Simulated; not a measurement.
## Energy of Bi$_{2}$Te$_{3}$ along an even scaling of the cell

System: Bi$_{2}$Te$_{3}$ (5 atoms in the cell).
Method: Kohn-Sham DFT of a periodic cell, PBE, PseudoDojo standard, no spin polarisation.

The 6 runs differ only in the geometry, by an even scaling of the cell at fixed fractional positions. The structure derives from an entry of the Crystallography Open Database.

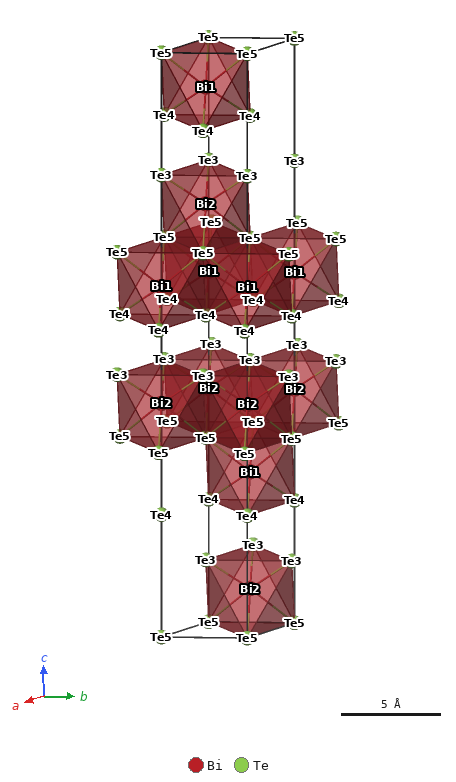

Figure 1. The structure of run 4 (polyhedral view of the cell 3 times as large as that of the calculation, set on its symmetry axes, seen at an oblique angle; polyhedra are completed across the faces of the cell; atoms are numbered from 1 in the order of the input).

## Input of run 4
```yaml
crystal:
  lattice:
    - [2.193, 1.2661291403, 10.1656666667]
    - [-2.193, 1.2661291403, 10.1656666667]
    - [0.0, -2.5322582807, 10.1656666667]
  atoms:
    - { symbol: Bi, position: [0.6, 0.6, 0.6] }
    - { symbol: Bi, position: [0.4, 0.4, 0.4] }
    - { symbol: Te, position: [0.7905, 0.7905, 0.7905] }
    - { symbol: Te, position: [0.2095, 0.2095, 0.2095] }
    - { symbol: Te, position: [0.0, 0.0, 0.0] }
hamiltonian:
  xc: pbe
  pseudopotentials: { kind: nc, accuracy: standard }
kpoints:
  mp_grid: { grid: [7, 7, 7] }
scf:
  occupations: { method: fermi_dirac, width: 0.05 }
output:
  forces: true
  stress: true
  eigenvalues: true
```

Command:
```bash
dft run input.yaml --threads 2 --pin off --max-ram 5120MiB --backend cpu --events-out ev --progress --plain --runs-dir out
```

Run 3 differs from it as follows:
```diff
-    - [2.193, 1.2661291403, 10.1656666667]
-    - [-2.193, 1.2661291403, 10.1656666667]
-    - [0.0, -2.5322582807, 10.1656666667]
+    - [2.1782814357, 1.2576313732, 10.0974386602]
+    - [-2.1782814357, 1.2576313732, 10.0974386602]
+    - [0.0, -2.5152627466, 10.0974386602]
```

## Results, with one run withheld

```csv
run,volume per atom (Å³),"free energy per atom, from the lowest run given (meV)",pressure (GPa),gap on the mesh (eV)
1,31.839,52.36,5.75,0.24
2,32.517,31.17,4.30,0.26
3,33.194,?,?,?
4,33.871,5.55,1.84,0.28
5,34.549,0.00,0.80,0.29
6,35.904,1.03,−0.98,0.31
```

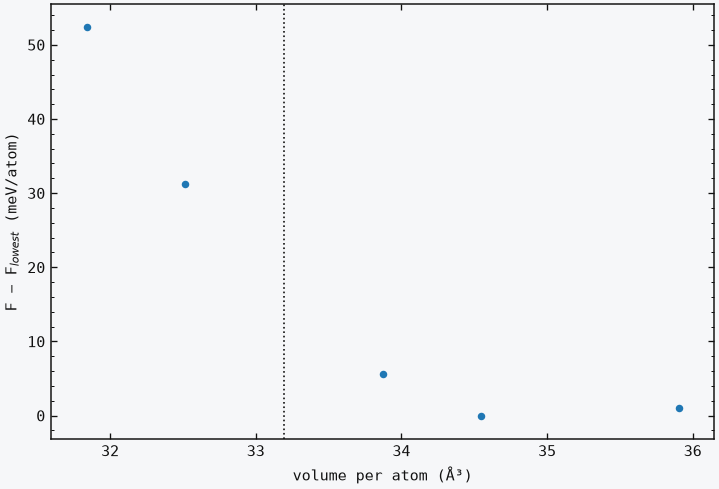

Figure 2. Free energy per atom of the runs given; the dotted line marks run 3.

What should run 3 give?

A cubic polynomial in V^(−2/3) (the Birch–Murnaghan form), fitted to the 5 runs given, misses them by at most 0.01 meV per atom. With x = V^(−2/3) − 0.09588 Å⁻², it reads F = 7.9091 + 7095.9 x + 1.3585e+06 x² + 3.4127e+06 x³ (meV per atom). At run 3 it gives 15.77 meV per atom, and the run itself gives 15.76. The slope of the fit gives a pressure −dF/dV of 3.01 GPa there, and the run prints 3.01 GPa. The fit has its minimum at 35.122 Å³ per atom, where V d²F/dV² gives 46.9 GPa. Cell shape and fractional positions are held, so this is the stiffness under even scaling; the relaxed bulk modulus wasn't computed and can be far lower in a crystal of layers, chains or molecules like this one. The gap on the mesh goes, without turning, from 0.24 eV in run 1 to 0.31 eV in run 6; run 3 has 0.27 eV. These are gaps of this functional on this mesh, which can miss the band edges; they aren't the measured gap.

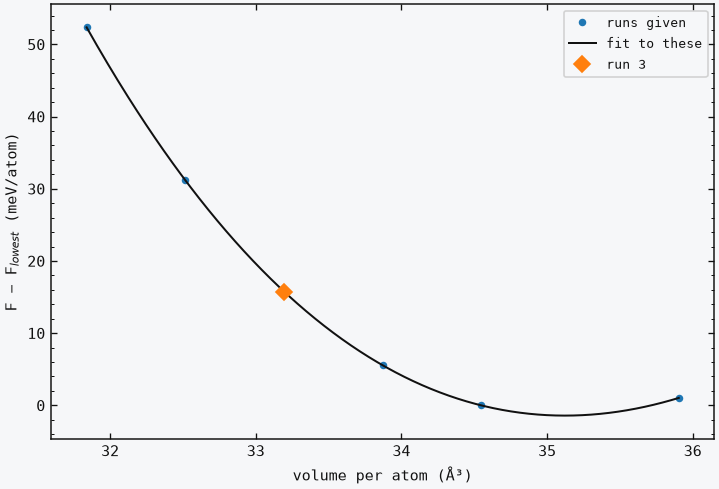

Figure 3. The fit and the withheld run.

## Output, shortened to warnings, some set-up lines, iterations and results (run 3)
```
Basis set: ecut = 1120 eV, 14071 PW (Γ), FFT grids on a1−a3, a2−a3, a3, exchange–correlation on 96×96×240 points (8 copies of the dense FFT grid, shifted against one another)
Symmetry: 12 space group operations
k-points: 44 of 343
Initial density: superposition of atomic densities (chi_scale 0.1, normalization cell, long waves kept (reshape's long-wave potential 0.06 eV rms))
[...]
SCF iter   1: F=—  HF=-13007.103224 eV  |F-HF|=—  |Δ(HF+E_count)|=         —  Δρ=1.60e-2  dr2=6.31e-1  ethr=3.10e-3  ⟨swp⟩=8.8  Hψ=8328  notcnv=0
SCF iter   2: F=—  HF=-13007.004825 eV  |F-HF|=—  |Δ(HF+E_count)|=   9.84e-2  Δρ=8.53e-3  dr2=1.41e-1  ethr=8.09e-4  ⟨swp⟩=2.2  Hψ=2720  notcnv=0  defer=54
SCF iter   3: F=—  HF=-13006.996167 eV  |F-HF|=—  |Δ(HF+E_count)|=   8.66e-3  Δρ=2.02e-3  dr2=7.45e-3  ethr=1.81e-4  ⟨swp⟩=2.9  Hψ=2680  notcnv=0  defer=62
SCF iter   4: F=—  HF=-13006.998843 eV  |F-HF|=—  |Δ(HF+E_count)|=   2.68e-3  Δρ=7.59e-4  dr2=5.87e-3  ethr=9.55e-6  ⟨swp⟩=2.8  Hψ=3721  notcnv=0  defer=62
SCF iter   5: F=—  HF=-13006.998452 eV  |F-HF|=—  |Δ(HF+E_count)|=   3.90e-4  Δρ=2.82e-4  dr2=2.87e-4  ethr=7.53e-6  ⟨swp⟩=1.9  Hψ=2193  notcnv=0  defer=62
SCF iter   6: F=—  HF=-13006.998526 eV  |F-HF|=—  |Δ(HF+E_count)|=   7.39e-5  Δρ=1.01e-4  dr2=2.25e-5  ethr=3.68e-7  ⟨swp⟩=2.0  Hψ=2773  notcnv=0  defer=62
SCF iter   7: F=—  HF=-13006.998807 eV  |F-HF|=—  |Δ(HF+E_count)|=   2.81e-4  Δρ=2.70e-5  dr2=1.75e-6  ethr=2.89e-8  ⟨swp⟩=2.0  Hψ=3008  notcnv=0  defer=62
SCF iter   8: F=—  HF=-13006.998810 eV  |F-HF|=—  |Δ(HF+E_count)|=   3.03e-6  Δρ=8.35e-6  dr2=1.06e-7  ethr=1.28e-10  ⟨swp⟩=10.8  Hψ=10668  notcnv=0
SCF iter   9: F=-13006.998811 eV  HF=-13006.998811 eV  |F-HF|=4.14e-9  |Δ(HF+E_count)|=   6.85e-8  Δρ=3.01e-6  dr2=1.23e-8  ethr=1.28e-10  ⟨swp⟩=4.5  Hψ=7608  notcnv=0
SCF 1 converged in 9 iterations: F = -13006.998811 eV  dr2 = 1.23e-8
SCF converged after 9 iterations
Free energy (F): -13006.998811 eV
Harris-Foulkes:  -13006.998811 eV  (|F-HF|=4.14e-9)
Internal energy: -13006.998624 eV  (E = F + TS)
E sigma→0 (E₀):  -13006.998717 eV
Entropy (-TS):   -0.000186 eV (-0.037 meV/atom)
Fermi energy:    10.027206 eV
--- Per-component energies (eV) ---
  E_band       = -952.603639
  E_kinetic    = 6779.788448
  E_local      = -8777.255087  (includes V_loc(G=0)·N_el)
  E_nonlocal   = -3244.749623
  E_hartree    = 3100.174088
  E_xc         = -3171.295916
  E_vxc        = -1910.734800  (∫ρ·V_xc dr)
  E_ewald      = -7693.660534
  E_smearing   = -0.000186  (= −TS)
  E_closure    = -0.000000  (closes the sum)
  Σ components = -13006.998811   (vs F -13006.998811, Δ=0.00e0)
--- Forces (eV/Å), atoms counted from 1 ---
  atom   1  Bi     0.00000000    -0.00000000     0.02069285
  atom   2  Bi     0.00000000     0.00000000    -0.02069285
  atom   3  Te     0.00000000    -0.00000000     0.08807301
  atom   4  Te     0.00000000     0.00000000    -0.08807301
  atom   5  Te     0.00000000     0.00000000     0.00000000
  max |Σ_I F_I| component: 5.78e-19 eV/Å
--- Stress (GPa, compression-positive) ---
        3.060125       0.000000       0.000000
        0.000000       3.060125       0.000000
        0.000000       0.000000       2.900567
  P = ⅓ Tr σ = 3.0069 GPa (30.069 kbar)
```

Notes: Spin–orbit coupling is left out, which matters for Bi.

Cost: 6 timed runs behind this (PBE single point; inputs of 5 atoms) took 79 to 93 s of wall time each (median 84 s), on 2 threads of Intel Xeon at 2.5 GHz (Skylake/Cascade Lake). The hosts were shared with other jobs. The program was a development build.
